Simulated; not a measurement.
# Single-point calculation of Ti4Al4HC

The run: single-point calculation of Ti4Al4HC (slab, 10 atoms in the cell). Method and program: DFT, PBEsol, plane waves, PAW, Ueff = 1 eV on Ti d, no spin polarisation.

The structure derives from an entry of the Crystallography Open Database. Figures and captions count atoms from 1; the log counts them from 0 in places.

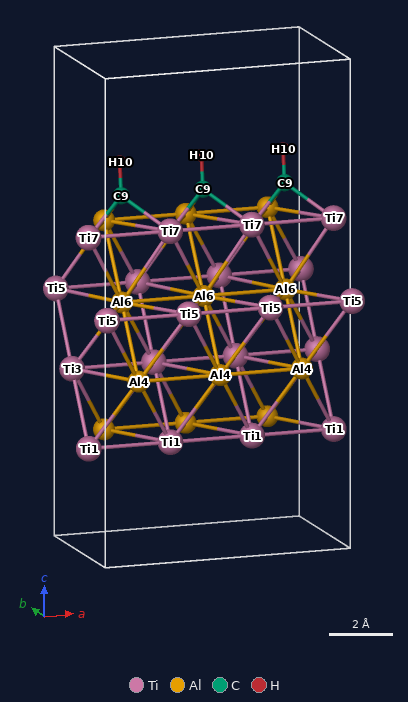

Figure 1. The structure (ball-and-stick view of the 3 × 1 repeat of the cell, with the vacuum cut short, seen slightly off an axis; atoms are numbered from 1 in the order of the input).

### Input file
```yaml
crystal:
  lattice:
    - [2.7951585984, 0.0, 0.0]
    - [0.0, 4.9116531042, 0.0]
    - [0.0, 0.0, 26.995185751]
  atoms:
    - { symbol: Ti, position: [0.0, 0.3238601684, 0.3148709581] }
    - { symbol: Al, position: [0.5, 0.8238601684, 0.3148709581] }
    - { symbol: Ti, position: [0.0, 0.6477203369, 0.4000118892] }
    - { symbol: Al, position: [0.5, 0.1477203369, 0.4000118892] }
    - { symbol: Ti, position: [0.0, 0.9652414402, 0.4858267223] }
    - { symbol: Al, position: [0.5, 0.4730996267, 0.484114188] }
    - { symbol: Ti, position: [0.0, 0.3281106362, 0.5731713724] }
    - { symbol: Al, position: [0.5, 0.8196778655, 0.5710838289] }
    - { symbol: C, position: [0.5, 0.4865183307, 0.6143540617] }
    - { symbol: H, position: [0.5, 0.514446881, 0.6547869832] }
basis:
  ecutwfc: 420
  precision: f64
kpoints:
  mp_grid: { grid: [8, 5, 1] }
hamiltonian:
  xc: pbesol
  hubbard: { sites: [{ species: Ti, l: d, u_eff: 1.0 }], double_counting: amf }
scf:
  occupations: { method: gaussian, width: 0.1 }
  eigensolver: { kind: davidson }
output:
  forces: true
  eigenvalues: true
efield:
  axis: 3
  dipole_correction: true
  ramp_width: 0.04
```

Machine: 1 thread of Arm Neoverse V1, 24 GiB of memory available, shared host.

Launched with:
```bash
dft run input.yaml --threads 1 --pin off --max-ram 2560MiB --backend cpu --events-out ev --progress --plain --runs-dir out
```

### Output
```
Ti: projections on atomic orbitals take those of the free atom [Ne] 3s2 3p6 3d2 4s2, of charge +0.00 (hamiltonian.pseudopotentials.projection_atoms); the dataset's partial waves leave at most 4.1e-7 of an orbital's norm unspanned inside its sphere
Al: projections on atomic orbitals take those of the free atom [Ne] 3s2 3p1, of charge +0.00 (hamiltonian.pseudopotentials.projection_atoms); the dataset's partial waves leave at most 3.3e-8 of an orbital's norm unspanned inside its sphere
C: projections on atomic orbitals take those of the free atom [He] 2s2 2p2, of charge +0.00 (hamiltonian.pseudopotentials.projection_atoms); the dataset's partial waves leave at most 3.7e-9 of an orbital's norm unspanned inside its sphere
H: projections on atomic orbitals take those of the free atom 1s1, of charge +0.00 (hamiltonian.pseudopotentials.projection_atoms); the dataset's partial waves leave at most 1.2e-11 of an orbital's norm unspanned inside its sphere
Engine: dft, aarch64-unknown-linux-gnu
Pseudopotentials: kind: paw
Pseudopotential: Ti, paw, valence charge 12, recommended cutoff 420 eV (normal), Ti.paw
Pseudopotential: Al, paw, valence charge 3, recommended cutoff 420 eV (normal), Al.paw
Pseudopotential: C, paw, valence charge 4, recommended cutoff 420 eV (normal), C.paw
Pseudopotential: H, paw, valence charge 1, recommended cutoff 420 eV (normal), H.paw
Functional definition: PBEsol
  exchange = pbesol_x
  correlation = pbesol_c
davidson cushion auto → on  (block headroom 10 < Hubbard manifold empty extent 16; pin scf.eigensolver.cushion to override)
Crystal: 10 atoms, lattice volume = 370.613 Å³
Basis set: ecut = 420 eV, 7295 PW (Γ), exchange–correlation on 40×72×384 points (8 copies of the dense FFT grid, shifted against one another)
Bands: 43, of which v1, the nominal top of the filled ones, is band 33 counted from 1 (32 counted from 0)
Symmetry: 2 space group operations
Space group: Pm (ITA 6), of the structure as read, at distance tolerance 7.2e-5 Å
k-points: 15 of 40 (time reversal used)
Non-local potential: Ti, projectors of the file, l = 0: 3, l = 1: 2, l = 2: 3, l = 3: 1
Non-local potential: Al, projectors of the file, l = 0: 2, l = 1: 2, l = 2: 1
Non-local potential: C, projectors of the file, l = 0: 2, l = 1: 2, l = 2: 1
Non-local potential: H, projectors of the file, l = 0: 2, l = 1: 1
PAW form: soft (Blöchl's): semilocal exchange-correlation on the pseudo side does not see the compensation charge
PAW frozen core: Ti, regenerated for the run's functional, and the local potential with it (the file was generated under x = pbe(κ = 0.804, μ = 0.2195149727645171), c = pbe(β = 0.06672455060314922))
PAW frozen core: Al, regenerated for the run's functional, and the local potential with it (the file was generated under x = pbe(κ = 0.804, μ = 0.2195149727645171), c = pbe(β = 0.06672455060314922))
PAW frozen core: C, regenerated for the run's functional, and the local potential with it (the file was generated under x = pbe(κ = 0.804, μ = 0.2195149727645171), c = pbe(β = 0.06672455060314922))
PAW one-centre angular grid: Ti, 590 points (default); XC on 64 Gauss nodes
PAW one-centre angular grid: Al, 110 points (default); XC on 64 Gauss nodes
PAW one-centre angular grid: C, 110 points (default); XC on 64 Gauss nodes
PAW one-centre angular grid: H, 110 points (default); XC on 64 Gauss nodes
Initial density: superposition of atomic densities (neutral atoms: chi_scale 0, normalization atom)
Initial wavefunctions: pseudopotential atomic-orbital guess
Functional: x = pbesol(κ = 0.804, μ = 0.12345679012345678), c = pbesol(β = 0.046)
iter 1 solved again at ethr=8.47e-2 eV; its pass at ethr=1.00e-1 eV (dr2=5.50e1 eV) is discarded
SCF iter   1: F=—  HF=-12262.200453 eV  |F-HF|=—  |Δ(HF+E_count)|=         —  Δρ=5.70e-2  dr2=5.56e1  ethr=8.47e-2  p=-0.000 e·Å  D=-9.53e-7 V/Å  ΔV_dip=0.00 eV  dr2_dipole=1.17e1  V_vac-E_F(+/−)=8.21/8.21 eV  ⟨swp⟩=2.1  Hψ=3557  notcnv=0
efield: sawtooth ramp at fractional position 0.9648 (placed from the atoms, in the widest stretch of the axis that holds none; the zero of the levels goes with the place), width 0.0400; the density the first Hamiltonian is built on has a dipole p = -0.000 e·Å; the dipole correction subtracts the counter field D = -9.53e-7 V/Å, which shifts the + side's vacuum level by +0.00 eV against the − side's; the planar-averaged density in the ramp window peaks in size at 1.2e-6 e/Å³
preconditioner: auto → LDOS  [metal: Δε(μ)=0.038 eV  Ē_g=5.308 eV  σ=0.100 eV  W_gap=0.21  n_scr=42 (ndim 8)  ℏωp=11.1 eV  f_vac=0.539  D(μ)=7.98/eV (n_scr^D=42)  β→1.0]
SCF iter   2: F=—  HF=-12256.729227 eV  |F-HF|=—  |Δ(HF+E_count)|=    5.47e0  Δρ=4.60e-2  dr2=1.60e1  ethr=8.47e-2  p=0.058 e·Å  D=2.84e-2 V/Å  ΔV_dip=-0.77 eV  dr2_dipole=1.60e0  V_vac-E_F(+/−)=4.82/5.58 eV  ⟨swp⟩=3.0  Hψ=1459  notcnv=0
SCF iter   3: F=—  HF=-12256.349217 eV  |F-HF|=—  |Δ(HF+E_count)|=   3.80e-1  Δρ=2.16e-2  dr2=9.69e0  ethr=2.46e-2  p=0.112 e·Å  D=5.49e-2 V/Å  ΔV_dip=-1.48 eV  dr2_dipole=1.79e0  V_vac-E_F(+/−)=3.70/5.18 eV  ⟨swp⟩=3.0  Hψ=1500  notcnv=0
SCF iter   4: F=—  HF=-12256.093702 eV  |F-HF|=—  |Δ(HF+E_count)|=   2.56e-1  Δρ=9.56e-3  dr2=1.81e0  ethr=1.49e-2  p=0.052 e·Å  D=2.54e-2 V/Å  ΔV_dip=-0.68 eV  dr2_dipole=5.40e-1  V_vac-E_F(+/−)=3.88/4.57 eV  ⟨swp⟩=2.1  Hψ=1427  notcnv=0
SCF iter   5: F=—  HF=-12256.079128 eV  |F-HF|=—  |Δ(HF+E_count)|=   1.46e-2  Δρ=5.51e-3  dr2=2.75e-1  ethr=2.78e-3  p=0.017 e·Å  D=8.14e-3 V/Å  ΔV_dip=-0.22 eV  dr2_dipole=1.48e-2  V_vac-E_F(+/−)=3.97/4.19 eV  ⟨swp⟩=3.7  Hψ=1536  notcnv=0  defer=1
SCF iter   6: F=—  HF=-12256.082951 eV  |F-HF|=—  |Δ(HF+E_count)|=   3.82e-3  Δρ=2.46e-3  dr2=4.36e-2  ethr=4.22e-4  p=0.018 e·Å  D=8.69e-3 V/Å  ΔV_dip=-0.23 eV  dr2_dipole=9.32e-4  V_vac-E_F(+/−)=3.89/4.13 eV  ⟨swp⟩=4.2  Hψ=1689  notcnv=0
SCF iter   7: F=—  HF=-12256.083279 eV  |F-HF|=—  |Δ(HF+E_count)|=   3.28e-4  Δρ=1.43e-3  dr2=1.29e-2  ethr=6.71e-5  p=0.023 e·Å  D=1.13e-2 V/Å  ΔV_dip=-0.31 eV  dr2_dipole=8.57e-4  V_vac-E_F(+/−)=3.90/4.21 eV  ⟨swp⟩=2.5  Hψ=1413  notcnv=0
SCF iter   8: F=—  HF=-12256.083567 eV  |F-HF|=—  |Δ(HF+E_count)|=   2.88e-4  Δρ=7.48e-4  dr2=2.93e-3  ethr=1.99e-5  p=0.026 e·Å  D=1.27e-2 V/Å  ΔV_dip=-0.34 eV  dr2_dipole=7.70e-5  V_vac-E_F(+/−)=3.93/4.28 eV  ⟨swp⟩=2.1  Hψ=1289  notcnv=0
SCF iter   9: F=—  HF=-12256.083762 eV  |F-HF|=—  |Δ(HF+E_count)|=   1.96e-4  Δρ=5.08e-4  dr2=2.36e-3  ethr=4.51e-6  p=0.024 e·Å  D=1.18e-2 V/Å  ΔV_dip=-0.32 eV  dr2_dipole=3.56e-4  V_vac-E_F(+/−)=3.93/4.25 eV  ⟨swp⟩=3.9  Hψ=1446  notcnv=0
SCF iter  10: F=—  HF=-12256.083766 eV  |F-HF|=—  |Δ(HF+E_count)|=   3.40e-6  Δρ=3.50e-4  dr2=1.36e-3  ethr=3.64e-6  p=0.024 e·Å  D=1.19e-2 V/Å  ΔV_dip=-0.32 eV  dr2_dipole=1.24e-4  V_vac-E_F(+/−)=3.93/4.25 eV  ⟨swp⟩=2.4  Hψ=1288  notcnv=0
SCF iter  11: F=—  HF=-12256.083746 eV  |F-HF|=—  |Δ(HF+E_count)|=   1.95e-5  Δρ=1.75e-4  dr2=2.31e-4  ethr=2.09e-6  p=0.025 e·Å  D=1.20e-2 V/Å  ΔV_dip=-0.32 eV  dr2_dipole=2.98e-5  V_vac-E_F(+/−)=3.93/4.25 eV  ⟨swp⟩=2.0  Hψ=1282  notcnv=0
iter 12 solved again at ethr=2.76e-8 eV; its pass at ethr=3.55e-7 eV (dr2=1.80e-5 eV) is discarded
SCF iter  12: F=—  HF=-12256.083762 eV  |F-HF|=—  |Δ(HF+E_count)|=   1.55e-5  Δρ=8.00e-5  dr2=1.85e-5  ethr=2.76e-8  p=0.025 e·Å  D=1.20e-2 V/Å  ΔV_dip=-0.32 eV  dr2_dipole=1.05e-7  V_vac-E_F(+/−)=3.93/4.25 eV  ⟨swp⟩=4.3  Hψ=3000  notcnv=0
SCF iter  13: F=—  HF=-12256.083770 eV  |F-HF|=—  |Δ(HF+E_count)|=   7.97e-6  Δρ=4.89e-5  dr2=2.72e-5  ethr=2.76e-8  p=0.024 e·Å  D=1.19e-2 V/Å  ΔV_dip=-0.32 eV  dr2_dipole=6.70e-6  V_vac-E_F(+/−)=3.93/4.25 eV  ⟨swp⟩=3.1  Hψ=1314  notcnv=0
SCF iter  14: F=—  HF=-12256.083774 eV  |F-HF|=—  |Δ(HF+E_count)|=   3.96e-6  Δρ=2.31e-5  dr2=4.47e-6  ethr=2.76e-8  p=0.024 e·Å  D=1.19e-2 V/Å  ΔV_dip=-0.32 eV  dr2_dipole=5.75e-7  V_vac-E_F(+/−)=3.93/4.25 eV  ⟨swp⟩=2.0  Hψ=1282  notcnv=0
SCF iter  15: F=—  HF=-12256.083774 eV  |F-HF|=—  |Δ(HF+E_count)|=   6.53e-7  Δρ=1.17e-5  dr2=8.94e-7  ethr=6.88e-9  p=0.024 e·Å  D=1.19e-2 V/Å  ΔV_dip=-0.32 eV  dr2_dipole=1.07e-7  V_vac-E_F(+/−)=3.93/4.25 eV  ⟨swp⟩=3.3  Hψ=1315  notcnv=0
SCF iter  16: F=—  HF=-12256.083775 eV  |F-HF|=—  |Δ(HF+E_count)|=   6.24e-7  Δρ=6.11e-6  dr2=2.44e-7  ethr=1.37e-9  p=0.024 e·Å  D=1.19e-2 V/Å  ΔV_dip=-0.32 eV  dr2_dipole=2.70e-8  V_vac-E_F(+/−)=3.93/4.25 eV  ⟨swp⟩=3.8  Hψ=1366  notcnv=0
SCF iter  17: F=-12256.083775 eV  HF=-12256.083775 eV  |F-HF|=4.13e-8  |Δ(HF+E_count)|=   1.37e-7  Δρ=2.75e-6  dr2=3.98e-8  ethr=3.76e-10  p=0.024 e·Å  D=1.19e-2 V/Å  ΔV_dip=-0.32 eV  dr2_dipole=5.75e-10  V_vac-E_F(+/−)=3.93/4.25 eV  ⟨swp⟩=2.9  Hψ=1313  notcnv=0
SCF 1 converged in 17 iterations: F = -12256.083775 eV  dr2 = 3.98e-8
  Residual-converged pass: ⟨swp⟩=4.0  Hψ=1772  notcnv=0  max |occ|·‖R‖ = 5.7e-6 eV (tolerance 6.7e-6 eV)  dr2=3.96e-8  dr2_onsite=2.76e-9  max |Δocc| = 2.4e-8
  greatest PAW one-centre occupation: 0.999 electrons in one spin orbital (limit 2), on the Ti atom at site 6 (counted from 0), in its partial waves of l = 0
```

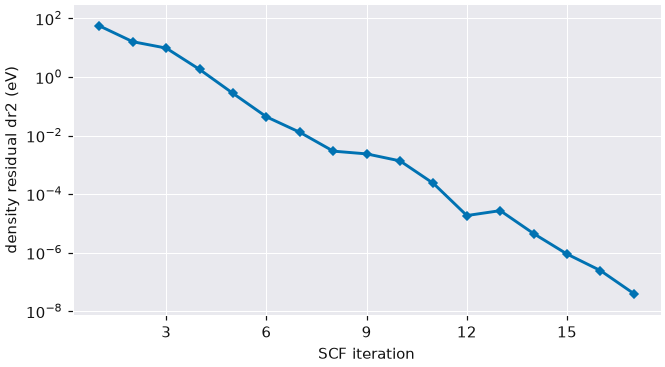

Figure 2. Convergence of the self-consistent field: density residual dr2 against the SCF iteration. The residual falls almost steadily, with no more than small rises.

```
SCF converged after 17 iterations
Free energy (F): -12256.083775 eV
Harris-Foulkes:  -12256.083775 eV  (|F-HF|=4.13e-8)
Internal energy: -12256.041736 eV  (E = F + TS)
E sigma→0 (E₀):  -12256.062755 eV
Entropy (-TS):   -0.042039 eV (-4.204 meV/atom)
Fermi energy:    1.472431 eV
Dipole field:    D = 0.011929 V/Å  (p = 0.024433 e·Å, saw-weighted, corrected)
Work function:   Φ+ = 3.9262 eV   Φ− = 4.2482 eV
Levels:          The Fermi level and band energies are counted from a zero that moves with the ramp; work functions are not
--- Per-component energies (eV) ---
  E_band       = -1248.041067
  E_kinetic    = 1290.492301
  E_local      = -55221.958158  (includes V_loc(G=0)·N_el)
  E_nonlocal   = 111.539867
  E_hartree    = 26976.471331
  E_xc         = -601.551324
  E_vxc        = -674.129739  (∫ρ·V_xc dr)
  E_hubbard    = -0.148328  (on-site DFT+U / exact-exchange correction)
  E_vhub       = -0.296656  (the Hubbard potential's part of the band-sum identity)
  E_paw        = -6007.376879  (= ΣΔE_a)
  E_vpaw       = -707.195016  (= ΣTr[D̂ρ^β])
  E_aug_tail   = -0.000799  (compensation charges beyond the density's cutoff)
  E_efield     = 0.000146  (sawtooth field / dipole correction)
  E_vefield    = 0.581615  (∫n·V_field dr)
  E_ewald      = 21195.834914
  E_core_change = 0.655194  (= ΣΔE_core)
  E_smearing   = -0.042039  (= −TS)
  E_closure    = 0.000000  (closes the sum)
  Σ components = -12256.083775   (vs F -12256.083775, Δ=0.00e0)
DFT+U double counting: amf (around mean field; hamiltonian.hubbard.double_counting)
--- Forces (eV/Å), atoms counted from 1 ---
  atom   1  Ti     0.00000000    -0.00002973     0.32620771
  atom   2  Al     0.00000000     0.11422936    -0.21641320
  atom   3  Ti     0.00000000    -0.10531168     0.06215093
  atom   4  Al     0.00000000    -0.03146602    -0.16211797
  atom   5  Ti     0.00000000     0.00138202    -0.02318224
  atom   6  Al     0.00000000     0.03962242    -0.00175772
  atom   7  Ti     0.00000000     0.00310436    -0.01435606
  atom   8  Al     0.00000000    -0.01760347     0.01502330
  atom   9  C      0.00000000    -0.01729120     0.02178570
  atom  10  H      0.00000000     0.01346248    -0.00731235
  max |Σ_I F_I| component: 9.85e-5 eV/Å
--- Band table (eV; the first three rows and the last of 15) ---
  k-point 0: bands = ["-55.1176", "-54.8225", "-54.7876", "-54.6600", "-31.6785", "-31.5120", "-31.3598", "-31.3107", "-31.2765", "-31.2151", "-31.1171", "-31.0493", "-30.9625", "-30.9074", "-30.8134", "-30.6887", "-10.1058", "-7.2392", "-6.2332", "-5.0849", "-3.8949", "-3.0508", "-1.8599", "-0.9340", "-0.8291", "-0.6608", "-0.2315", "0.1968", "0.5655", "0.6860", "0.8525", "1.0515", "1.1824", "1.5820", "1.6510", "2.5038", "2.7856", "3.1251", "3.5587", "3.6406", "3.6652", "3.7527", "3.8005"]
  k-point 1: bands = ["-55.1176", "-54.8224", "-54.7876", "-54.6599", "-31.6787", "-31.5129", "-31.3617", "-31.3113", "-31.2762", "-31.2147", "-31.1173", "-31.0493", "-30.9625", "-30.9073", "-30.8134", "-30.6887", "-10.0611", "-7.0069", "-6.0630", "-5.0125", "-3.8880", "-3.5592", "-2.1114", "-1.7457", "-1.1804", "-0.5543", "0.1193", "0.2507", "0.5718", "0.7176", "0.8487", "1.0346", "1.1334", "1.7509", "1.9410", "2.4576", "2.7100", "3.2749", "3.5467", "3.5799", "3.6724", "3.8449", "3.9219"]
  k-point 2: bands = ["-55.1175", "-54.8222", "-54.7878", "-54.6599", "-31.6791", "-31.5143", "-31.3648", "-31.3122", "-31.2758", "-31.2140", "-31.1176", "-31.0493", "-30.9624", "-30.9071", "-30.8134", "-30.6888", "-9.9868", "-6.3851", "-5.7652", "-5.1549", "-4.2178", "-3.8985", "-2.7939", "-2.1843", "-1.3141", "-0.8745", "-0.1350", "0.0931", "0.7448", "0.8424", "0.8722", "1.0533", "1.2808", "1.9692", "2.2562", "2.4033", "2.9490", "3.4085", "3.4746", "3.5275", "3.6168", "3.8565", "3.9786"]
  k-point 14: bands = ["-55.0538", "-54.7567", "-54.7149", "-54.5944", "-31.6191", "-31.5651", "-31.5551", "-31.4500", "-31.3300", "-31.2983", "-31.2402", "-31.2051", "-31.2043", "-31.1494", "-31.0351", "-30.8527", "-8.8505", "-3.8716", "-3.0675", "-2.3513", "-2.1309", "-1.6971", "-1.6534", "-1.4611", "-1.0282", "-0.5340", "-0.5253", "0.0416", "0.1670", "0.4812", "1.0857", "1.5760", "1.6863", "1.6973", "1.7965", "1.9728", "2.4563", "2.4877", "2.7218", "2.9527", "3.1218", "3.4159", "3.5220"]
Occupation matrices written to [file]
```

### Summary

```json
{"quantity": "outcome", "value": "converged"}
{"quantity": "electrons treated", "value": "65"}
{"quantity": "free energy", "value": "−12256.0838 eV"}
{"quantity": "Fermi energy", "value": "1.472 eV"}
{"quantity": "gap on the k-point mesh", "value": "none (metallic)"}
{"quantity": "largest force (length of the vector)", "value": "0.326 eV/Å"}
{"quantity": "wall time", "value": "73 s"}
{"quantity": "peak memory", "value": "0.68 GiB"}
```

### Remarks

Settings chosen away from the usual ones: scf.eigensolver.kind set to davidson; basis.precision set to f64; hamiltonian.hubbard set to {"sites": [{"species": "Ti", "l": "d", "u_eff": 1.0}], "double_counting": "amf"}; kpoints.mp_grid.grid set to [8, 5, 1] (from [10, 6, 1]). These settings are looser than, or depart from, a standard set-up, so the numbers are not reference values for this system.
